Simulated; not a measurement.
# Li (Lithium) (Im-3m): notebook

Runs on Li (Lithium). Level: PBEsol. Tasks: relaxation of cell and atoms.

Everything below comes from runs of the program. Logs are shortened: lines on timing, memory, paths and dates and some standing lists are left out, and cuts for length are marked.

### Step 1. Starting point

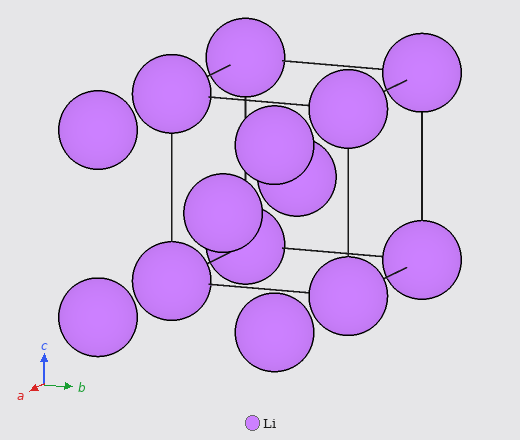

The structure, seen slightly off an axis (lithium purple).

### Step 2. Relaxation of cell and atoms, PBEsol, target pressure 20 GPa, at which the enthalpy is minimised

File input.yaml:

```yaml
crystal:
  lattice:
    - [-1.75465, 1.75465, 1.75465]
    - [1.75465, -1.75465, 1.75465]
    - [1.75465, 1.75465, -1.75465]
  atoms:
    - { symbol: Li, position: [0.0, 0.0, 0.0] }
kpoints:
  mp_grid: { grid: [11, 11, 11] }
scf:
  occupations: { method: fermi_dirac, width: 0.05 }
hamiltonian:
  xc: pbesol
  pseudopotentials: { kind: all_electron, lapw: { basis_error: 0.001 } }
output:
  forces: true
  stress: true
relax:
  f_tol: 0.005
  max_steps: 60
  cell: { p_target: 20 }
```

Potentials or basis: all-electron LAPW, scalar-relativistic.

Started as:

```
$ dft run input.yaml --threads 1 --pin off --max-ram 3072MiB --backend cpu --events-out ev --progress --plain --runs-dir out
```

What it wrote:

```text
Warning: RAYON_NUM_THREADS=1 ignored (pool sized by the plan → 1); use --threads N
The last accepted step is kept in <dir> (removed where the run ends without a failure and the disk answers)
LAPW: plane waves up to 4.421 Å⁻¹, error target 1.0e-3 eV per atom; small_component_spin mean_spin; Li in spheres of 1.474 Å, 3 of its electrons in bands, Dirac shells [] (how accurate: hamiltonian.pseudopotentials.lapw.basis_error, Limitations)
Engine: dft, x86_64-unknown-linux-gnu
Pseudopotentials: kind: all_electron
Pseudopotential: Li, LAPW, valence charge 3, lapw/all_electron/scalar/gaussian/Li, Koelling and Harmon's equation, gaussian nucleus
Functional definition: PBEsol
  exchange = pbesol_x
  correlation = pbesol_c
Crystal: 1 atoms, lattice volume = 21.609 Å³
Basis set: ecut = 74.46383637159765 eV, 43 PW (Γ), exchange–correlation at level 2
Bands: 6, of which v1, the nominal top of the filled ones, is band 2 counted from 1 (1 counted from 0)
Symmetry: 48 space group operations
Space group: Im-3m (ITA 229), of the structure as read, at distance tolerance 2.8e-5 Å
k-points: 56 of 1331
Non-local potential: Li, projectors of the file, none
Initial density: superposition of atomic densities (chi_scale 0.1, normalization cell)
Initial wavefunctions: plane waves of lowest kinetic energy (no species holds an atomic orbital)
Functional: x = pbesol(κ = 0.804, μ = 0.12345679012345678), c = pbesol(β = 0.046)
iter 1 solved again at ethr=2.01e-5 eV; its pass at ethr=1.00e-1 eV (dr2=6.04e-4 eV) is discarded
SCF iter   1: F=—  HF=-203.001530 eV  |F-HF|=—  |Δ(HF+E_count)|=         —  Δρ=1.70e-3  dr2=6.06e-4  ethr=2.01e-5  ⟨swp⟩=3.8  Hψ=2759  notcnv=0
preconditioner: auto → none  [metal: Δε(μ)=0.043 eV  Ē_g=10.264 eV  σ=0.050 eV  W_gap=0.21  n_scr=0 (ndim 8)  ℏωp=8.0 eV  f_vac=0.000  D(μ)=0.47/eV (n_scr^D=0)]
SCF iter   2: F=—  HF=-203.000673 eV  |F-HF|=—  |Δ(HF+E_count)|=   8.57e-4  Δρ=8.37e-4  dr2=1.47e-4  ethr=2.01e-5  ⟨swp⟩=2.0  Hψ=929  notcnv=0
iter 3 solved again at ethr=1.07e-8 eV; its pass at ethr=4.88e-6 eV (dr2=3.22e-7 eV) is discarded
SCF iter   3: F=—  HF=-203.000509 eV  |F-HF|=—  |Δ(HF+E_count)|=   1.64e-4  Δρ=3.92e-5  dr2=3.22e-7  ethr=1.07e-8  ⟨swp⟩=2.0  Hψ=1580  notcnv=0
SCF iter   4: F=-203.000509 eV  HF=-203.000509 eV  |F-HF|=7.44e-10  |Δ(HF+E_count)|=   1.21e-8  Δρ=7.23e-7  dr2=1.10e-10  ethr=1.07e-8  ⟨swp⟩=2.0  Hψ=929  notcnv=0
SCF 1 converged in 4 iterations: F = -203.000509 eV  dr2 = 1.10e-10
relax step   1: F+E_penalty+E_count = -203.00050935 eV  Δ(F+E_penalty+E_count) = +0.000e0 eV  max|allowed force component| = 0.000e0 eV/Å  Δτ_max = 0.0000 Å  P = -0.813 GPa  Ω = 21.609 Å³  (4 SCF iters, accepted)
Crystal: 1 atoms, lattice volume = 18.643 Å³
Basis set: ecut = 82.16525892465529 eV, 43 PW (Γ), exchange–correlation at level 2
Initial density: handed on by an earlier stage of this run
Initial wavefunctions: those handed on with the density
iter 1 solved again at ethr=8.11e-8 eV; its pass at ethr=1.00e-1 eV (dr2=2.43e-6 eV) is discarded
SCF iter   1: F=—  HF=-202.998222 eV  |F-HF|=—  |Δ(HF+E_count)|=         —  Δρ=1.32e-4  dr2=2.74e-6  ethr=8.11e-8  ⟨swp⟩=5.4  Hψ=2700  notcnv=0
preconditioner: auto → none  [insulator: Δε(μ)=0.208 eV  Ē_g=11.282 eV  σ=0.050 eV  W_gap=0.60  n_scr=0 (ndim 8)  ℏωp=8.6 eV  f_vac=0.000  D(μ)=0.49/eV (n_scr^D=0)  ε∞_Penn≈1.6]
SCF iter   2: F=—  HF=-202.998217 eV  |F-HF|=—  |Δ(HF+E_count)|=   4.95e-6  Δρ=6.24e-5  dr2=6.09e-7  ethr=8.11e-8  ⟨swp⟩=2.0  Hψ=928  notcnv=0
iter 3 solved again at ethr=1.30e-11 eV; its pass at ethr=2.03e-8 eV (dr2=3.89e-10 eV) is discarded
SCF iter   3: F=-202.998216 eV  HF=-202.998216 eV  |F-HF|=1.60e-9  |Δ(HF+E_count)|=   1.03e-6  Δρ=1.57e-6  dr2=3.90e-10  ethr=1.30e-11  ⟨swp⟩=2.6  Hψ=1611  notcnv=0
SCF 2 converged in 3 iterations: F = -202.998216 eV  dr2 = 3.90e-10
relax step   2: F+E_penalty+E_count = -202.99821600 eV  Δ(F+E_penalty+E_count) = +2.293e-3 eV  max|allowed force component| = 0.000e0 eV/Å  Δτ_max = 0.0000 Å  P = +1.282 GPa  Ω = 18.643 Å³  (3 SCF iters, accepted)
Crystal: 1 atoms, lattice volume = 15.923 Å³
Basis set: ecut = 91.27400068034113 eV, 43 PW (Γ), exchange–correlation at level 2
iter 1 solved again at ethr=4.99e-7 eV; its pass at ethr=1.00e-1 eV (dr2=1.50e-5 eV) is discarded
SCF iter   1: F=—  HF=-202.948982 eV  |F-HF|=—  |Δ(HF+E_count)|=         —  Δρ=3.49e-4  dr2=1.52e-5  ethr=4.99e-7  ⟨swp⟩=5.1  Hψ=2587  notcnv=0
preconditioner: auto → none  [insulator: Δε(μ)=0.191 eV  Ē_g=12.483 eV  σ=0.050 eV  W_gap=0.60  n_scr=0 (ndim 8)  ℏωp=9.3 eV  f_vac=0.000  D(μ)=0.49/eV (n_scr^D=0)  ε∞_Penn≈1.6]
SCF iter   2: F=—  HF=-202.948971 eV  |F-HF|=—  |Δ(HF+E_count)|=   1.05e-5  Δρ=1.71e-4  dr2=3.65e-6  ethr=4.99e-7  ⟨swp⟩=2.0  Hψ=903  notcnv=0
iter 3 solved again at ethr=2.06e-12 eV; its pass at ethr=1.22e-7 eV (dr2=6.19e-11 eV) is discarded
SCF iter   3: F=-202.948969 eV  HF=-202.948969 eV  |F-HF|=1.25e-9  |Δ(HF+E_count)|=   2.38e-6  Δρ=7.77e-7  dr2=6.33e-11  ethr=2.06e-12  ⟨swp⟩=2.8  Hψ=1596  notcnv=0
SCF 3 converged in 3 iterations: F = -202.948969 eV  dr2 = 6.33e-11
relax step   3: F+E_penalty+E_count = -202.94896911 eV  Δ(F+E_penalty+E_count) = +4.925e-2 eV  max|allowed force component| = 0.000e0 eV/Å  Δτ_max = 0.0000 Å  P = +4.897 GPa  Ω = 15.923 Å³  (3 SCF iters, accepted)
Crystal: 1 atoms, lattice volume = 13.482 Å³
Basis set: ecut = 101.98584494840902 eV, 43 PW (Γ), exchange–correlation at level 2
iter 1 solved again at ethr=1.28e-6 eV; its pass at ethr=1.00e-1 eV (dr2=3.84e-5 eV) is discarded
SCF iter   1: F=—  HF=-202.832802 eV  |F-HF|=—  |Δ(HF+E_count)|=         —  Δρ=6.35e-4  dr2=3.83e-5  ethr=1.28e-6  ⟨swp⟩=4.9  Hψ=2538  notcnv=0
preconditioner: auto → none  [insulator: Δε(μ)=0.156 eV  Ē_g=13.874 eV  σ=0.050 eV  W_gap=0.55  n_scr=0 (ndim 8)  ℏωp=10.1 eV  f_vac=0.000  D(μ)=0.51/eV (n_scr^D=0)  ε∞_Penn≈1.5]
SCF iter   2: F=—  HF=-202.832794 eV  |F-HF|=—  |Δ(HF+E_count)|=   8.14e-6  Δρ=3.15e-4  dr2=9.43e-6  ethr=1.28e-6  ⟨swp⟩=2.0  Hψ=880  notcnv=0
iter 3 solved again at ethr=1.00e-12 eV; its pass at ethr=3.14e-7 eV (dr2=1.67e-11 eV) is discarded
SCF iter   3: F=-202.832793 eV  HF=-202.832793 eV  |F-HF|=1.47e-9  |Δ(HF+E_count)|=   9.56e-7  Δρ=4.91e-7  dr2=1.57e-11  ethr=1.00e-12  ⟨swp⟩=3.2  Hψ=1603  notcnv=0
SCF 4 converged in 3 iterations: F = -202.832793 eV  dr2 = 1.57e-11
relax step   4: F+E_penalty+E_count = -202.83279321 eV  Δ(F+E_penalty+E_count) = +1.162e-1 eV  max|allowed force component| = 0.000e0 eV/Å  Δτ_max = 0.0000 Å  P = +10.985 GPa  Ω = 13.482 Å³  (3 SCF iters, accepted)
Crystal: 1 atoms, lattice volume = 11.303 Å³
Basis set: ecut = 114.7002939735069 eV, 43 PW (Γ), exchange–correlation at level 2
iter 1 solved again at ethr=2.33e-6 eV; its pass at ethr=1.00e-1 eV (dr2=6.99e-5 eV) is discarded
SCF iter   1: F=—  HF=-202.621252 eV  |F-HF|=—  |Δ(HF+E_count)|=         —  Δρ=9.86e-4  dr2=6.90e-5  ethr=2.33e-6  ⟨swp⟩=4.8  Hψ=2495  notcnv=0
preconditioner: auto → none  [metal: Δε(μ)=0.106 eV  Ē_g=15.495 eV  σ=0.050 eV  W_gap=0.45  n_scr=0 (ndim 8)  ℏωp=11.0 eV  f_vac=0.000  D(μ)=0.59/eV (n_scr^D=0)]
SCF iter   2: F=—  HF=-202.621258 eV  |F-HF|=—  |Δ(HF+E_count)|=   5.99e-6  Δρ=4.93e-4  dr2=1.73e-5  ethr=2.30e-6  ⟨swp⟩=2.0  Hψ=860  notcnv=0
iter 3 solved again at ethr=2.09e-12 eV; its pass at ethr=5.75e-7 eV (dr2=6.28e-11 eV) is discarded
SCF iter   3: F=-202.621262 eV  HF=-202.621262 eV  |F-HF|=2.64e-9  |Δ(HF+E_count)|=   4.26e-6  Δρ=9.71e-7  dr2=6.38e-11  ethr=2.09e-12  ⟨swp⟩=3.2  Hψ=1594  notcnv=0
SCF 5 converged in 3 iterations: F = -202.621262 eV  dr2 = 6.38e-11
relax step   5: F+E_penalty+E_count = -202.62126222 eV  Δ(F+E_penalty+E_count) = +2.115e-1 eV  max|allowed force component| = 0.000e0 eV/Å  Δτ_max = 0.0000 Å  P = +21.213 GPa  Ω = 11.303 Å³  (3 SCF iters, accepted)
Crystal: 1 atoms, lattice volume = 11.501 Å³
Basis set: ecut = 113.38148730339802 eV, 43 PW (Γ), exchange–correlation at level 2
iter 1 solved again at ethr=2.84e-8 eV; its pass at ethr=1.00e-1 eV (dr2=8.52e-7 eV) is discarded
SCF iter   1: F=—  HF=-202.646684 eV  |F-HF|=—  |Δ(HF+E_count)|=         —  Δρ=1.00e-4  dr2=7.33e-7  ethr=2.84e-8  ⟨swp⟩=4.9  Hψ=2473  notcnv=0
preconditioner: auto → none  [metal: Δε(μ)=0.112 eV  Ē_g=15.329 eV  σ=0.050 eV  W_gap=0.46  n_scr=0 (ndim 8)  ℏωp=10.9 eV  f_vac=0.000  D(μ)=0.58/eV (n_scr^D=0)]
SCF iter   2: F=—  HF=-202.646684 eV  |F-HF|=—  |Δ(HF+E_count)|=   7.33e-8  Δρ=5.01e-5  dr2=1.84e-7  ethr=2.44e-8  ⟨swp⟩=2.0  Hψ=865  notcnv=0
iter 3 solved again at ethr=1.00e-12 eV; its pass at ethr=6.13e-9 eV (dr2=1.60e-12 eV) is discarded
SCF iter   3: F=-202.646684 eV  HF=-202.646684 eV  |F-HF|=3.42e-11  |Δ(HF+E_count)|=   1.26e-9  Δρ=1.51e-7  dr2=1.65e-12  ethr=1.00e-12  ⟨swp⟩=2.5  Hψ=1541  notcnv=0
SCF 6 converged in 3 iterations: F = -202.646684 eV  dr2 = 1.65e-12
relax step   6: F+E_penalty+E_count = -202.64668433 eV  Δ(F+E_penalty+E_count) = -2.542e-2 eV  max|allowed force component| = 0.000e0 eV/Å  Δτ_max = 0.0000 Å  P = +19.986 GPa  Ω = 11.501 Å³  (3 SCF iters, accepted)
iter 1 solved again at ethr=1.00e-12 eV; its pass at ethr=1.00e-1 eV (dr2=1.96e-12 eV) is discarded
SCF iter   1: F=—  HF=-202.646686 eV  |F-HF|=—  |Δ(HF+E_count)|=         —  Δρ=1.70e-7  dr2=2.02e-12  ethr=1.00e-12  ⟨swp⟩=4.4  Hψ=2271  notcnv=0
SCF iter   2: F=-202.646686 eV  HF=-202.646686 eV  |F-HF|=1.04e-9  |Δ(HF+E_count)|=   5.88e-8  Δρ=6.50e-8  dr2=3.10e-13  ethr=1.00e-12  ⟨swp⟩=2.7  Hψ=902  notcnv=0
SCF 7 converged in 2 iterations: F = -202.646686 eV  dr2 = 3.10e-13
relax step   7: F+E_penalty+E_count = -202.64668601 eV  Δ(F+E_penalty+E_count) = -1.686e-6 eV  max|allowed force component| = 0.000e0 eV/Å  Δτ_max = 0.0000 Å  P = +19.987 GPa  Ω = 11.501 Å³  stress off target by 1.34e-2 GPa  SCF on the basis re-selected at this cell (its energy is not comparable with the rows above)  (2 SCF iters)
basis re-selected at this cell: Δ(F+E_penalty+E_count) = -1.686e-6 eV, ΔP = +0.000 GPa vs the last step (what re-selecting the basis moved, after the strain that the cell walked since its last selection, with what the two solves' SCF thresholds leave and, on support functions, any second-order correction that the steps lacked; it is no measure of the basis error at this ecutwfc). This SCF's stress stands 1.34e-2 GPa from its target on what of the cell is left free (relax.cell.stress_tol is 5.00e-2 GPa) and its largest allowed force component is 0.00e0 eV/Å (relax.f_tol is 5.00e-3 eV/Å): within both
SCF converged after 2 iterations
Free energy (F): -202.646686 eV
Harris-Foulkes:  -202.646686 eV  (|F-HF|=1.04e-9)
Internal energy: -202.642349 eV  (E = F + TS)
E sigma→0 (E₀):  -202.644517 eV
Entropy (-TS):   -0.004337 eV (-4.337 meV/atom)
Fermi energy:    3.172575 eV
--- Per-component energies (eV) ---
  E_band       = -82.280212
  E_kinetic    = 204.977631
  E_xc         = -50.141788
  E_electrostatic = -357.478192  (all electrons and nuclei)
  E_smearing   = -0.004337  (= −TS)
  E_closure    = 0.000000  (closes the sum)
  E_atoms      = -201.032689  (free atoms, spherical and without spin; not in F)
  Σ components = -202.646686   (vs F -202.646686, Δ=0.00e0)
  Basis errors (estimates in eV, not in F): energy 9.9e-4 per atom: plane waves 9.9e-4 (7.1e-4 summed), levels above the bands 6.2e-111, relativity 9.7e-10, radial functions 5.1e-6, core shells 0.0e0; eigenvalues (radial functions only) 7.2e-4; not estimated: angular momenta, meshes, grids; target (lapw.basis_error) 1.0e-3; muffin-tin radii Li 1.195 Å
--- Forces (eV/Å), atoms counted from 1 ---
  atom   1  Li    -0.00000000    -0.00000000     0.00000000
  max |Σ_I F_I| component: 1.64e-32 eV/Å
--- Stress (GPa, compression-positive) ---
       19.986588       0.000000      -0.000000
        0.000000      19.986588       0.000000
       -0.000000       0.000000      19.986588
  P = ⅓ Tr σ = 19.9866 GPa (199.866 kbar)
--- Relaxed structure (6 steps of the walk, 6 accepted, 1 SCFs on fresh bases) ---
  F+E_penalty+E_count = -202.64668601 eV   max|allowed force component| = 0.000e0 eV/Å   (the final SCF, on the basis selected at the relaxed cell)
  cell:  # Å, volume = 11.5010 Å³
    - [-1.421975551710361, 1.421975551710361, 1.421975551710361]
    - [1.421975551710361, -1.421975551710361, 1.421975551710361]
    - [1.421975551710361, 1.421975551710361, -1.421975551710361]
  atoms:
    - { symbol: Li, position: [0.0, 0.0, 0.0] }
```

Wall time 18 s (1 thread of Intel Xeon at 2.50GHz (Skylake/Cascade Lake), shared host); peak memory 0.21 GiB.

What came out:

```
Free energy                                            : -202.6467 eV
Relaxed volume                                         : 11.50 Å³/atom
Relaxed cell                                           : a = 2.463 Å, b = 2.463 Å, c = 2.463 Å, α = 109.47°, β = 109.47°, γ = 109.47°
Space group after relaxing                             : Im-3m (No. 229)
Energy change on relaxing (the enthalpy is what falls) : +353.8 meV/atom
Ionic steps                                            : 7
Pressure after relaxing                                : 20.0 GPa
```

Step by step:
| step | energy change (eV) | largest force (eV/Å) | volume (Å³) |
| --- | --- | --- | --- |
| 1 | 0.0000 | 0.0000 | 21.61 |
| 2 | 0.0023 | 0.0000 | 18.64 |
| 3 | 0.0515 | 0.0000 | 15.92 |
| 4 | 0.1677 | 0.0000 | 13.48 |
| 5 | 0.3792 | 0.0000 | 11.30 |
| 6 | 0.3538 | 0.0000 | 11.50 |
| 7 | 0.3538 | 0.0000 | 11.50 |

Final structure:
```
Li
1.0
    -1.42198    1.42198    1.42198
     1.42198   -1.42198    1.42198
     1.42198    1.42198   -1.42198
Li
1
Direct
  0.00000 0.00000 0.00000
```

Caveat: the volume moved by over 15 %. Zero-point motion and thermal expansion aren't in these numbers.

### Step 3. Relaxation of cell and atoms, PBEsol, target pressure 30 GPa, at which the enthalpy is minimised

input.yaml, as its differences from that of step 2:

```diff
@@ -20,2 +20,2 @@
   max_steps: 60
-  cell: { p_target: 20 }
+  cell: { p_target: 30 }
```

Potentials or basis: all-electron LAPW, scalar-relativistic.

Started as:

```
$ dft run input.yaml --threads 1 --pin off --max-ram 3072MiB --backend cpu --events-out ev --progress --plain --runs-dir out
```

It used 15 s of CPU time on 1 thread of Intel(R) Xeon(R) Processor @ 2.50GHz (Skylake/Cascade Lake) (shared host), which was overloaded at the time.

Results (log left out):

```
Free energy                                            : -202.4417 eV
Relaxed volume                                         : 10.16 Å³/atom
Relaxed cell                                           : a = 2.364 Å, b = 2.364 Å, c = 2.364 Å, α = 109.47°, β = 109.47°, γ = 109.47°
Space group after relaxing                             : Im-3m (No. 229)
Energy change on relaxing (the enthalpy is what falls) : +558.9 meV/atom
Ionic steps                                            : 8
Pressure after relaxing                                : 30.0 GPa
Band gap on the k mesh                                 : none (metal or under the smearing width)
```

Step by step:
```tsv
step	energy change (eV)	largest force (eV/Å)	volume (Å³)
1	0.0000	0.0000	21.61
2	0.0026	0.0000	18.60
3	0.0527	0.0000	15.88
4	0.1701	0.0000	13.45
5	0.3833	0.0000	11.27
6	0.5911	0.0000	10.00
7	0.5595	0.0000	10.16
8	0.5589	0.0000	10.16
```

Final structure:
```
Li
1.0
    -1.36457    1.36457    1.36457
     1.36457   -1.36457    1.36457
     1.36457    1.36457   -1.36457
Li
1
Direct
  0.00000 0.00000 0.00000
```

Levels at points of the mesh, in eV from the Fermi level:
| k point | band 1 | band 2 | band 3 | band 4 | band 5 | band 6 |
| --- | --- | --- | --- | --- | --- | --- |
| (0.00, 0.00, 0.00) | -45.18 | -4.11 | 23.78 | 23.78 | 23.78 | 30.21 |

Caveat: the volume moved by over 15 %. Zero-point motion and thermal expansion aren't in these numbers.
